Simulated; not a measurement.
# Ca3MgP2: a trial structure relaxed, part 2 of 4

Where does this trial cell of Ca3MgP2 go when cell and atoms are let free?

DFT PBE, scalar-relativistic, plane waves, PAW.

## 3. A loose first relaxation

Input file input.yaml:

```yaml
crystal:
  lattice:
    - [3.23667003, 1.86869231, 3.88927576]
    - [-3.23667003, 1.86869231, 3.88927576]
    - [0.0, -3.73738463, 3.88927576]
  atoms:
    - { symbol: Ca, position: [0.161273, 0.838727, 0.5] }
    - { symbol: Ca, position: [0.5, 0.161273, 0.838727] }
    - { symbol: Ca, position: [0.838727, 0.5, 0.161273] }
    - { symbol: Mg, position: [0.0, 0.0, 0.0] }
    - { symbol: P, position: [0.334977, 0.334977, 0.334977] }
    - { symbol: P, position: [0.665023, 0.665023, 0.665023] }
basis:
  ecutwfc: 420
kpoints:
  mp_grid: { grid: [3, 3, 3] }
hamiltonian:
  xc: pbe
scf:
  occupations: { method: gaussian, width: 0.1 }
  lower_state_search: "off"
output:
  forces: true
  stress: true
  eigenvalues: true
relax:
  adjacent_minimum: "off"
  f_tol: 0.04
  max_steps: 70
  cell: { stress_tol: 0.4 }
```

On the command line:

```sh
$ dft run input.yaml --threads 1 --pin off --max-ram 2560MiB --backend cpu --events-out ev --progress --plain --runs-dir out
```

Log:

```text
Warning: RAYON_NUM_THREADS=1 ignored (pool sized by the plan → 1); use --threads N
Engine: dft, aarch64-unknown-linux-gnu
Pseudopotentials: kind: paw
Pseudopotential: Ca, paw, valence charge 10, recommended cutoff 420 eV (normal), Ca.paw
Pseudopotential: Mg, paw, valence charge 10, recommended cutoff 420 eV (normal), Mg.paw
Pseudopotential: P, paw, valence charge 5, recommended cutoff 420 eV (normal), P.paw
Functional definition: PBE
  parameter kappa = 0.804
  parameter beta = 0.06672455060314922
  exchange = pbe_x(kappa = kappa, mu = beta*pi^2/3)
  correlation = pbe_c(beta = beta)
Crystal: 6 atoms, lattice volume = 141.142 Å³
Basis set: ecut = 420 eV, 2725 PW (Γ), exchange–correlation on 80×80×80 points (8 copies of the dense FFT grid, shifted against one another)
Bands: 31, of which v1, the nominal top of the filled ones, is band 25 counted from 1 (24 counted from 0)
Symmetry: 6 space group operations
Space group: R32 (ITA 155), of the structure as read, at distance tolerance 5.2e-5 Å
k-points: 6 of 27 (time reversal used)
Non-local potential: Ca, projectors of the file, l = 0: 3, l = 1: 2, l = 2: 2
Non-local potential: Mg, projectors of the file, l = 0: 3, l = 1: 2, l = 2: 1
Non-local potential: P, projectors of the file, l = 0: 2, l = 1: 2, l = 2: 2
PAW form: soft (Blöchl's): semilocal exchange-correlation on the pseudo side does not see the compensation charge
PAW one-centre angular grid: Ca, 110 points (default); XC on 64 Gauss nodes
PAW one-centre angular grid: Mg, 110 points (default); XC on 64 Gauss nodes
PAW one-centre angular grid: P, 110 points (default); XC on 64 Gauss nodes
Initial density: superposition of atomic densities (neutral atoms: chi_scale 0, normalization atom), corrected by the library's trained network
Initial wavefunctions: pseudopotential atomic-orbital guess
Functional: x = pbe(κ = 0.804, μ = 0.2195149727645171), c = pbe(β = 0.06672455060314922)
SCF iter   1: F=—  HF=-8887.685651 eV  |F-HF|=—  |Δ(HF+E_count)|=         —  Δρ=6.50e-3  dr2=1.91e-1  ethr=1.77e-3  ⟨swp⟩=11.8  Hψ=1149  notcnv=0
preconditioner: auto → Resta (q_TF=auto, 2.295 Å⁻¹)  ε∞=7.6  [insulator: Δε(μ)=0.651 eV  Ē_g=5.149 eV  σ=0.100 eV  W_gap=1.00  n_scr=20 (ndim 8)  ℏωp=13.3 eV  f_vac=0.000  D(μ)=0.00/eV (n_scr^D=0)  ε∞_Penn≈7.6]
SCF iter   2: F=—  HF=-8887.649357 eV  |F-HF|=—  |Δ(HF+E_count)|=   3.63e-2  Δρ=2.74e-3  dr2=2.58e-2  ethr=3.83e-4  ⟨swp⟩=2.0  Hψ=258  notcnv=0
SCF iter   3: F=—  HF=-8887.643910 eV  |F-HF|=—  |Δ(HF+E_count)|=   5.45e-3  Δρ=1.06e-3  dr2=3.16e-3  ethr=5.16e-5  ⟨swp⟩=2.0  Hψ=220  notcnv=0
SCF iter   4: F=—  HF=-8887.643049 eV  |F-HF|=—  |Δ(HF+E_count)|=   8.61e-4  Δρ=1.85e-4  dr2=6.87e-5  ethr=6.32e-6  ⟨swp⟩=2.0  Hψ=232  notcnv=0
SCF iter   5: F=—  HF=-8887.643052 eV  |F-HF|=—  |Δ(HF+E_count)|=   3.38e-6  Δρ=7.03e-5  dr2=7.90e-6  ethr=1.37e-7  ⟨swp⟩=2.2  Hψ=330  notcnv=0
SCF iter   6: F=—  HF=-8887.643052 eV  |F-HF|=—  |Δ(HF+E_count)|=   4.06e-7  Δρ=1.34e-5  dr2=3.18e-7  ethr=1.58e-8  ⟨swp⟩=2.0  Hψ=328  notcnv=0
SCF iter   7: F=-8887.643052 eV  HF=-8887.643052 eV  |F-HF|=1.42e-9  |Δ(HF+E_count)|=   1.08e-7  Δρ=2.97e-6  dr2=1.75e-8  ethr=2.00e-10  ⟨swp⟩=12.0  Hψ=916  notcnv=0
SCF 1 converged in 7 iterations: F = -8887.643052 eV  dr2 = 1.75e-8
relax step   1: F+E_penalty+E_count = -8887.64305199 eV  Δ(F+E_penalty+E_count) = +0.000e0 eV  max|allowed force component| = 1.103e0 eV/Å  Δτ_max = 0.0000 Å  P = +6.176 GPa  Ω = 141.142 Å³  (7 SCF iters, dr2 threshold 1.00e-7 eV, accepted)
Crystal: 6 atoms, lattice volume = 153.558 Å³
Basis set: ecut = 420 eV, 3037 PW (Γ), exchange–correlation on 80×80×80 points (8 copies of the dense FFT grid, shifted against one another)
Initial density: handed on by an earlier stage of this run
Initial wavefunctions: those handed on with the density
iter 1 solved again at ethr=9.10e-4 eV; its pass at ethr=3.10e-3 eV (dr2=4.55e-1 eV) is discarded
SCF iter   1: F=—  HF=-8888.732719 eV  |F-HF|=—  |Δ(HF+E_count)|=         —  Δρ=1.15e-2  dr2=4.60e-1  ethr=9.10e-4  ⟨swp⟩=1.5  Hψ=1276  notcnv=0
preconditioner: auto → Resta (q_TF=auto, 2.263 Å⁻¹)  ε∞=7.1  [insulator: Δε(μ)=1.016 eV  Ē_g=5.137 eV  σ=0.100 eV  W_gap=1.00  n_scr=26 (ndim 8)  ℏωp=12.7 eV  f_vac=0.000  D(μ)=0.00/eV (n_scr^D=0)  ε∞_Penn≈7.1]
SCF iter   2: F=—  HF=-8888.648862 eV  |F-HF|=—  |Δ(HF+E_count)|=   8.39e-2  Δρ=5.66e-3  dr2=7.85e-2  ethr=9.10e-4  ⟨swp⟩=2.5  Hψ=257  notcnv=0
SCF iter   3: F=—  HF=-8888.641290 eV  |F-HF|=—  |Δ(HF+E_count)|=   7.57e-3  Δρ=1.46e-3  dr2=3.30e-3  ethr=1.57e-4  ⟨swp⟩=2.0  Hψ=256  notcnv=0
SCF iter   4: F=—  HF=-8888.642668 eV  |F-HF|=—  |Δ(HF+E_count)|=   1.38e-3  Δρ=3.76e-4  dr2=3.69e-4  ethr=6.61e-6  ⟨swp⟩=2.2  Hψ=269  notcnv=0
SCF iter   5: F=—  HF=-8888.642799 eV  |F-HF|=—  |Δ(HF+E_count)|=   1.31e-4  Δρ=8.84e-5  dr2=2.11e-5  ethr=7.39e-7  ⟨swp⟩=2.0  Hψ=262  notcnv=0
SCF iter   6: F=—  HF=-8888.642806 eV  |F-HF|=—  |Δ(HF+E_count)|=   6.90e-6  Δρ=3.36e-5  dr2=2.22e-6  ethr=4.22e-8  ⟨swp⟩=2.0  Hψ=289  notcnv=0
SCF iter   7: F=-8888.642806 eV  HF=-8888.642806 eV  |F-HF|=2.75e-8  |Δ(HF+E_count)|=   3.38e-7  Δρ=8.33e-6  dr2=1.49e-7  ethr=1.20e-9  ⟨swp⟩=9.2  Hψ=888  notcnv=0
SCF 2 converged in 7 iterations: F = -8888.642806 eV  dr2 = 1.49e-7
relax step   2: F+E_penalty+E_count = -8888.64280631 eV  Δ(F+E_penalty+E_count) = -9.998e-1 eV  max|allowed force component| = 5.526e-1 eV/Å  Δτ_max = 0.1950 Å  P = +1.951 GPa  Ω = 153.558 Å³  energy of the carried Pulay correction = -6.275e-4 eV  (7 SCF iters, dr2 threshold 6.00e-7 eV, accepted)
Crystal: 6 atoms, lattice volume = 160.229 Å³
Basis set: ecut = 420 eV, 3109 PW (Γ), exchange–correlation on 80×80×80 points (8 copies of the dense FFT grid, shifted against one another)
iter 1 solved again at ethr=3.64e-4 eV; its pass at ethr=3.10e-3 eV (dr2=1.82e-1 eV) is discarded
SCF iter   1: F=—  HF=-8889.214275 eV  |F-HF|=—  |Δ(HF+E_count)|=         —  Δρ=8.66e-3  dr2=1.82e-1  ethr=3.64e-4  ⟨swp⟩=1.5  Hψ=1371  notcnv=0
preconditioner: auto → Resta (q_TF=auto, 2.247 Å⁻¹)  ε∞=6.7  [insulator: Δε(μ)=0.958 eV  Ē_g=5.207 eV  σ=0.100 eV  W_gap=1.00  n_scr=26 (ndim 8)  ℏωp=12.4 eV  f_vac=0.000  D(μ)=0.00/eV (n_scr^D=0)  ε∞_Penn≈6.7]
SCF iter   2: F=—  HF=-8889.190219 eV  |F-HF|=—  |Δ(HF+E_count)|=   2.41e-2  Δρ=4.53e-3  dr2=3.25e-2  ethr=3.63e-4  ⟨swp⟩=2.0  Hψ=235  notcnv=0
SCF iter   3: F=—  HF=-8889.192763 eV  |F-HF|=—  |Δ(HF+E_count)|=   2.54e-3  Δρ=1.19e-3  dr2=2.50e-3  ethr=6.50e-5  ⟨swp⟩=2.0  Hψ=228  notcnv=0
SCF iter   4: F=—  HF=-8889.193865 eV  |F-HF|=—  |Δ(HF+E_count)|=   1.10e-3  Δρ=2.73e-4  dr2=2.32e-4  ethr=4.99e-6  ⟨swp⟩=2.8  Hψ=303  notcnv=0
SCF iter   5: F=—  HF=-8889.193894 eV  |F-HF|=—  |Δ(HF+E_count)|=   2.94e-5  Δρ=6.45e-5  dr2=1.08e-5  ethr=4.64e-7  ⟨swp⟩=2.2  Hψ=240  notcnv=0
SCF iter   6: F=—  HF=-8889.193900 eV  |F-HF|=—  |Δ(HF+E_count)|=   5.79e-6  Δρ=2.51e-5  dr2=1.20e-6  ethr=2.16e-8  ⟨swp⟩=2.0  Hψ=292  notcnv=0
SCF iter   7: F=-8889.193900 eV  HF=-8889.193900 eV  |F-HF|=4.11e-8  |Δ(HF+E_count)|=   3.86e-8  Δρ=6.55e-6  dr2=1.00e-7  ethr=1.20e-9  ⟨swp⟩=8.3  Hψ=957  notcnv=0
SCF 3 converged in 7 iterations: F = -8889.193900 eV  dr2 = 1.00e-7
relax step   3: F+E_penalty+E_count = -8889.19389987 eV  Δ(F+E_penalty+E_count) = -5.511e-1 eV  max|allowed force component| = 2.913e-1 eV/Å  Δτ_max = 0.1805 Å  P = +0.509 GPa  Ω = 160.229 Å³  energy of the carried Pulay correction = -9.435e-4 eV  (7 SCF iters, dr2 threshold 6.00e-7 eV, accepted)
Crystal: 6 atoms, lattice volume = 167.160 Å³
Basis set: ecut = 420 eV, 3259 PW (Γ), exchange–correlation on 80×80×80 points (8 copies of the dense FFT grid, shifted against one another)
iter 1 solved again at ethr=2.67e-5 eV; its pass at ethr=3.10e-3 eV (dr2=1.34e-2 eV) is discarded
SCF iter   1: F=—  HF=-8889.208995 eV  |F-HF|=—  |Δ(HF+E_count)|=         —  Δρ=2.65e-3  dr2=1.35e-2  ethr=2.67e-5  ⟨swp⟩=2.0  Hψ=1377  notcnv=0
preconditioner: auto → Resta (q_TF=auto, 2.231 Å⁻¹)  ε∞=6.7  [insulator: Δε(μ)=0.664 eV  Ē_g=5.112 eV  σ=0.100 eV  W_gap=1.00  n_scr=26 (ndim 8)  ℏωp=12.2 eV  f_vac=0.000  D(μ)=0.00/eV (n_scr^D=0)  ε∞_Penn≈6.7]
SCF iter   2: F=—  HF=-8889.208823 eV  |F-HF|=—  |Δ(HF+E_count)|=   1.72e-4  Δρ=1.48e-3  dr2=3.64e-3  ethr=2.67e-5  ⟨swp⟩=2.3  Hψ=253  notcnv=0
SCF iter   3: F=—  HF=-8889.210189 eV  |F-HF|=—  |Δ(HF+E_count)|=   1.37e-3  Δρ=3.44e-4  dr2=2.46e-4  ethr=7.29e-6  ⟨swp⟩=2.0  Hψ=237  notcnv=0
SCF iter   4: F=—  HF=-8889.210368 eV  |F-HF|=—  |Δ(HF+E_count)|=   1.78e-4  Δρ=7.92e-5  dr2=2.49e-5  ethr=4.91e-7  ⟨swp⟩=2.3  Hψ=315  notcnv=0
SCF iter   5: F=—  HF=-8889.210378 eV  |F-HF|=—  |Δ(HF+E_count)|=   1.01e-5  Δρ=2.36e-5  dr2=1.82e-6  ethr=4.99e-8  ⟨swp⟩=2.3  Hψ=292  notcnv=0
SCF iter   6: F=-8889.210378 eV  HF=-8889.210378 eV  |F-HF|=3.96e-8  |Δ(HF+E_count)|=   5.30e-7  Δρ=8.71e-6  dr2=1.96e-7  ethr=1.20e-9  ⟨swp⟩=8.7  Hψ=1039  notcnv=0
SCF 4 converged in 6 iterations: F = -8889.210378 eV  dr2 = 1.96e-7
relax step   4: F+E_penalty+E_count = -8889.21037815 eV  Δ(F+E_penalty+E_count) = -1.648e-2 eV  max|allowed force component| = 4.861e-1 eV/Å  Δτ_max = 0.0355 Å  P = -0.631 GPa  Ω = 167.160 Å³  energy of the carried Pulay correction = -1.257e-3 eV  (6 SCF iters, dr2 threshold 6.00e-7 eV, accepted)
Crystal: 6 atoms, lattice volume = 163.653 Å³
Basis set: ecut = 420 eV, 3185 PW (Γ), exchange–correlation on 80×80×80 points (8 copies of the dense FFT grid, shifted against one another)
iter 1 solved again at ethr=6.62e-5 eV; its pass at ethr=3.10e-3 eV (dr2=3.31e-2 eV) is discarded
SCF iter   1: F=—  HF=-8889.312750 eV  |F-HF|=—  |Δ(HF+E_count)|=         —  Δρ=4.62e-3  dr2=3.38e-2  ethr=6.62e-5  ⟨swp⟩=2.0  Hψ=1311  notcnv=0
preconditioner: auto → Resta (q_TF=auto, 2.239 Å⁻¹)  ε∞=6.6  [insulator: Δε(μ)=0.656 eV  Ē_g=5.198 eV  σ=0.100 eV  W_gap=1.00  n_scr=26 (ndim 8)  ℏωp=12.3 eV  f_vac=0.000  D(μ)=0.00/eV (n_scr^D=0)  ε∞_Penn≈6.6]
SCF iter   2: F=—  HF=-8889.310054 eV  |F-HF|=—  |Δ(HF+E_count)|=   2.70e-3  Δρ=2.51e-3  dr2=8.02e-3  ethr=6.62e-5  ⟨swp⟩=2.3  Hψ=258  notcnv=0
SCF iter   3: F=—  HF=-8889.311191 eV  |F-HF|=—  |Δ(HF+E_count)|=   1.14e-3  Δρ=5.82e-4  dr2=6.95e-4  ethr=1.60e-5  ⟨swp⟩=2.0  Hψ=222  notcnv=0
SCF iter   4: F=—  HF=-8889.311384 eV  |F-HF|=—  |Δ(HF+E_count)|=   1.93e-4  Δρ=1.19e-4  dr2=4.26e-5  ethr=1.39e-6  ⟨swp⟩=2.5  Hψ=288  notcnv=0
SCF iter   5: F=—  HF=-8889.311380 eV  |F-HF|=—  |Δ(HF+E_count)|=   4.32e-6  Δρ=3.30e-5  dr2=2.78e-6  ethr=8.52e-8  ⟨swp⟩=2.0  Hψ=294  notcnv=0
SCF iter   6: F=-8889.311381 eV  HF=-8889.311381 eV  |F-HF|=6.04e-8  |Δ(HF+E_count)|=   1.48e-6  Δρ=1.10e-5  dr2=2.35e-7  ethr=1.20e-9  ⟨swp⟩=9.2  Hψ=1031  notcnv=0
SCF 5 converged in 6 iterations: F = -8889.311381 eV  dr2 = 2.35e-7
relax step   5: F+E_penalty+E_count = -8889.31138130 eV  Δ(F+E_penalty+E_count) = -1.010e-1 eV  max|allowed force component| = 6.118e-2 eV/Å  Δτ_max = 0.1527 Å  P = -0.113 GPa  Ω = 163.653 Å³  energy of the carried Pulay correction = -1.100e-3 eV  (6 SCF iters, dr2 threshold 6.00e-7 eV, accepted)
Crystal: 6 atoms, lattice volume = 163.089 Å³
Basis set: ecut = 420 eV, 3161 PW (Γ), exchange–correlation on 80×80×80 points (8 copies of the dense FFT grid, shifted against one another)
iter 1 solved again at ethr=3.70e-6 eV; its pass at ethr=3.10e-3 eV (dr2=1.85e-3 eV) is discarded
SCF iter   1: F=—  HF=-8889.313707 eV  |F-HF|=—  |Δ(HF+E_count)|=         —  Δρ=5.83e-4  dr2=2.11e-3  ethr=3.70e-6  ⟨swp⟩=3.0  Hψ=1048  notcnv=0
preconditioner: auto → Resta (q_TF=auto, 2.240 Å⁻¹)  ε∞=6.6  [insulator: Δε(μ)=0.627 eV  Ē_g=5.193 eV  σ=0.100 eV  W_gap=1.00  n_scr=26 (ndim 8)  ℏωp=12.3 eV  f_vac=0.000  D(μ)=0.00/eV (n_scr^D=0)  ε∞_Penn≈6.6]
SCF iter   2: F=—  HF=-8889.313261 eV  |F-HF|=—  |Δ(HF+E_count)|=   4.45e-4  Δρ=3.13e-4  dr2=5.28e-4  ethr=3.70e-6  ⟨swp⟩=2.0  Hψ=219  notcnv=0
SCF iter   3: F=—  HF=-8889.313121 eV  |F-HF|=—  |Δ(HF+E_count)|=   1.41e-4  Δρ=5.71e-5  dr2=8.24e-6  ethr=1.06e-6  ⟨swp⟩=2.0  Hψ=230  notcnv=0
SCF iter   4: F=—  HF=-8889.313105 eV  |F-HF|=—  |Δ(HF+E_count)|=   1.57e-5  Δρ=1.84e-5  dr2=5.06e-7  ethr=1.65e-8  ⟨swp⟩=2.0  Hψ=330  notcnv=0
SCF iter   5: F=-8889.313105 eV  HF=-8889.313105 eV  |F-HF|=2.38e-8  |Δ(HF+E_count)|=   2.87e-8  Δρ=4.36e-6  dr2=4.21e-8  ethr=4.68e-10  ⟨swp⟩=8.0  Hψ=940  notcnv=0
SCF 6 converged in 5 iterations: F = -8889.313105 eV  dr2 = 4.21e-8
relax step   6: F+E_penalty+E_count = -8889.31310524 eV  Δ(F+E_penalty+E_count) = -1.724e-3 eV  max|allowed force component| = 9.921e-4 eV/Å  Δτ_max = 0.0121 Å  P = -0.019 GPa  Ω = 163.089 Å³  energy of the carried Pulay correction = -1.075e-3 eV  (5 SCF iters, dr2 threshold 2.34e-7 eV, accepted)
Initial wavefunctions: pseudopotential atomic-orbital guess (no wavefunctions were taken with the density)
iter 1 solved again at ethr=3.86e-7 eV; its pass at ethr=3.10e-3 eV (dr2=1.93e-4 eV) is discarded
SCF iter   1: F=—  HF=-8889.323950 eV  |F-HF|=—  |Δ(HF+E_count)|=         —  Δρ=2.33e-4  dr2=9.77e-6  ethr=3.86e-7  ⟨swp⟩=3.8  Hψ=1624  notcnv=0
preconditioner: auto → Resta (q_TF=auto, 2.240 Å⁻¹)  ε∞=6.6  [insulator: Δε(μ)=0.629 eV  Ē_g=5.194 eV  σ=0.100 eV  W_gap=1.00  n_scr=26 (ndim 8)  ℏωp=12.3 eV  f_vac=0.000  D(μ)=0.00/eV (n_scr^D=0)  ε∞_Penn≈6.6]
SCF iter   2: F=—  HF=-8889.324040 eV  |F-HF|=—  |Δ(HF+E_count)|=   9.02e-5  Δρ=1.23e-4  dr2=2.71e-6  ethr=1.95e-8  ⟨swp⟩=2.0  Hψ=328  notcnv=0
SCF iter   3: F=—  HF=-8889.324084 eV  |F-HF|=—  |Δ(HF+E_count)|=   4.39e-5  Δρ=8.67e-6  dr2=2.30e-8  ethr=5.42e-9  ⟨swp⟩=2.0  Hψ=240  notcnv=0
SCF iter   4: F=-8889.324084 eV  HF=-8889.324084 eV  |F-HF|=3.77e-9  |Δ(HF+E_count)|=   1.39e-7  Δρ=1.27e-6  dr2=2.00e-9  ethr=7.68e-12  ⟨swp⟩=9.8  Hψ=972  notcnv=0
SCF 7 converged in 4 iterations: F = -8889.324084 eV  dr2 = 2.00e-9
relax step   7: F+E_penalty+E_count = -8889.32408435 eV  Δ(F+E_penalty+E_count) = -1.098e-2 eV  max|allowed force component| = 1.086e-3 eV/Å  Δτ_max = 0.0000 Å  P = +0.093 GPa  Ω = 163.089 Å³  stress off target by 1.51e-1 GPa  SCF on the basis re-selected at this cell (its energy is not comparable with the rows above)  (4 SCF iters)
basis re-selected at this cell: Δ(F+E_penalty+E_count) = -1.098e-2 eV, ΔP = +0.112 GPa vs the last step (what re-selecting the basis moved, of the pressure what is left beyond the Pulay correction that the steps carried, after the strain that the cell walked since its last selection, with what the two solves' SCF thresholds leave and, on support functions, any second-order correction that the steps lacked; it is no measure of the basis error at this ecutwfc). This SCF's stress stands 1.51e-1 GPa from its target on what of the cell is left free (relax.cell.stress_tol is 4.00e-1 GPa) and its largest allowed force component is 1.09e-3 eV/Å (relax.f_tol is 4.00e-2 eV/Å): within both
SCF converged after 4 iterations
Free energy (F): -8889.324084 eV
Harris-Foulkes:  -8889.324084 eV  (|F-HF|=3.77e-9)
Internal energy: -8889.324083 eV  (E = F + TS)
E sigma→0 (E₀):  -8889.324084 eV
Entropy (-TS):   -0.000001 eV (-0.000 meV/atom)
Fermi energy:    6.293759 eV
--- Per-component energies (eV) ---
  E_band       = -811.055874
  E_kinetic    = 1047.260941
  E_local      = -4245.064322  (includes V_loc(G=0)·N_el)
  E_nonlocal   = 355.615163
  E_hartree    = 1470.239229
  E_xc         = -562.786790
  E_vxc        = -671.306410  (∫ρ·V_xc dr)
  E_paw        = -4006.741101  (= ΣΔE_a)
  E_vpaw       = -238.039607  (= ΣTr[D̂ρ^β])
  E_aug_tail   = -0.000015  (compensation charges beyond the density's cutoff)
  E_ewald      = -2947.847187
  E_smearing   = -0.000001  (= −TS)
  E_closure    = 0.000000  (closes the sum)
  Σ components = -8889.324084   (vs F -8889.324084, Δ=0.00e0)
--- Forces (eV/Å), atoms counted from 1 ---
  atom   1  Ca    -0.00090090     0.00000000     0.00000000
  atom   2  Ca     0.00045045    -0.00078020    -0.00000000
  atom   3  Ca     0.00045045     0.00078020     0.00000000
  atom   4  Mg     0.00000000    -0.00000000    -0.00000000
  atom   5  P      0.00000000     0.00000000    -0.00108559
  atom   6  P      0.00000000    -0.00000000     0.00108559
  max |Σ_I F_I| component: 2.58e-16 eV/Å
--- Stress (GPa, compression-positive) ---
        0.150687      -0.000000      -0.000000
       -0.000000       0.150687       0.000000
       -0.000000       0.000000      -0.022398
  P = ⅓ Tr σ = 0.0930 GPa (0.930 kbar)
--- Band table (eV; the first three rows and the last of 6) ---
  k-point 0: bands = ["-70.1540", "-36.9316", "-36.9316", "-36.8887", "-34.9251", "-34.9008", "-34.9008", "-16.0599", "-16.0599", "-16.0169", "-16.0125", "-15.9307", "-15.9307", "-15.8664", "-15.8664", "-15.8113", "-3.3691", "-2.6744", "3.1260", "4.0322", "4.0322", "4.3953", "4.7746", "4.7746", "4.8598", "6.7951", "6.7951", "7.5485", "8.4575", "8.4575", "9.2394"]
  k-point 1: bands = ["-70.1540", "-36.9316", "-36.9316", "-36.8887", "-34.9218", "-34.9062", "-34.8986", "-16.0706", "-16.0552", "-16.0222", "-16.0123", "-15.9459", "-15.8983", "-15.8811", "-15.8516", "-15.8245", "-3.1454", "-2.7568", "2.6884", "3.7687", "4.0046", "4.2593", "4.5246", "4.8964", "5.9796", "6.6084", "7.0335", "7.4931", "8.0449", "8.3437", "8.7905"]
  k-point 2: bands = ["-70.1540", "-36.9316", "-36.9316", "-36.8888", "-34.9185", "-34.9087", "-34.8993", "-16.0780", "-16.0511", "-16.0334", "-16.0108", "-15.9431", "-15.8891", "-15.8827", "-15.8646", "-15.8152", "-3.0066", "-2.7361", "2.5443", "3.2035", "3.8479", "4.4842", "4.7477", "5.0562", "5.8072", "6.6580", "7.1363", "7.5675", "8.0290", "8.2858", "8.7100"]
  k-point 5: bands = ["-70.1540", "-36.9316", "-36.9316", "-36.8888", "-34.9164", "-34.9066", "-34.9033", "-16.0726", "-16.0577", "-16.0434", "-16.0203", "-15.9394", "-15.8848", "-15.8767", "-15.8602", "-15.8193", "-2.8341", "-2.7546", "2.7308", "3.0810", "3.5218", "3.9516", "4.7819", "4.9322", "5.7723", "7.0386", "7.1994", "8.0298", "8.1403", "8.3956", "8.6004"]
--- Relaxed structure (6 steps of the walk, 6 accepted, 1 SCFs on fresh bases) ---
  F+E_penalty+E_count = -8889.32408435 eV   max|allowed force component| = 1.086e-3 eV/Å   (the final SCF, on the basis selected at the relaxed cell)
  cell:  # Å, volume = 163.0889 Å³
    - [3.6369316199066692, 2.099783448252119, 3.5592901148706035]
    - [-3.6369316199066692, 2.099783448252119, 3.5592901148706035]
    - [1.1239227830805135e-33, -4.199566901080013, 3.55929011217115]
  atoms:
    - { symbol: Ca, position: [0.22020767384259127, 0.7797923261574087, 0.4999999999999999] }
    - { symbol: Ca, position: [0.5000000000000001, 0.2202076738425912, 0.7797923261574087] }
    - { symbol: Ca, position: [0.7797923261574086, 0.49999999999999983, 0.22020767384259105] }
    - { symbol: Mg, position: [-2.4372831791608685e-19, -1.9906504122434808e-19, 1.5578618090031002e-18] }
    - { symbol: P, position: [0.2982629945335727, 0.2982629945335727, 0.2982629945335727] }
    - { symbol: P, position: [0.7017370054664273, 0.7017370054664273, 0.7017370054664271] }
```

It took 20 s on 1 thread of Arm Neoverse V2, shared host; peak memory 0.34 GiB.

Step by step:

| step | energy from step 1 (eV/cell) | largest force component (eV/Å) | pressure (GPa) | volume (Å³) |
| --- | --- | --- | --- | --- |
| 1 | 0.0000 | 1.1032 | 6.18 | 141.14 |
| 2 | -0.9998 | 0.5526 | 1.95 | 153.56 |
| 3 | -1.5508 | 0.2913 | 0.51 | 160.23 |
| 4 | -1.5673 | 0.4861 | -0.63 | 167.16 |
| 5 | -1.6683 | 0.0612 | -0.11 | 163.65 |
| 6 | -1.6701 | 0.0010 | -0.02 | 163.09 |
| 7 | -1.6810 | 0.0011 | 0.09 | 163.09 |

Step 1 is the start. Step 7 repeats the geometry before it on a plane-wave basis chosen anew for that cell, so its energy need not be comparable with the rows above.

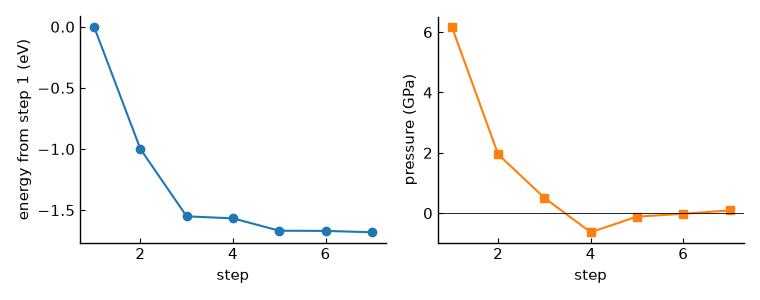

Energy and pressure along the relaxation.

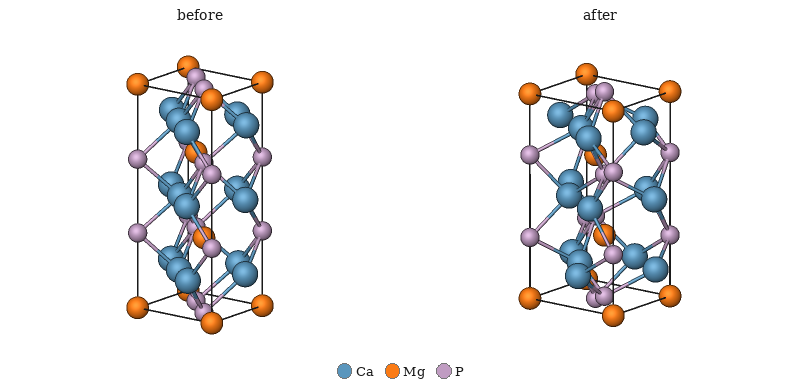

The structure before (left) and after (right) the relaxation, drawn at the same scale.

Lengths and angles in the start's conventional setting:

|  | before | after | change |
| --- | --- | --- | --- |
| a (Å) | 6.473 | 7.274 | +12.4 % |
| b (Å) | 6.473 | 7.274 | +12.4 % |
| c (Å) | 11.668 | 10.678 | -8.5 % |
| volume (Å³/atom) | 23.52 | 27.18 | +15.5 % |
| shortest distance (Å) | 2.892 | 2.963 | +2.5 % |
| space group (0.01 Å) | R32 | R32 | same |

Forces and stress were held to the start's 6 operations: a distortion of lower symmetry was not tested.

[end of part 2 of 4]
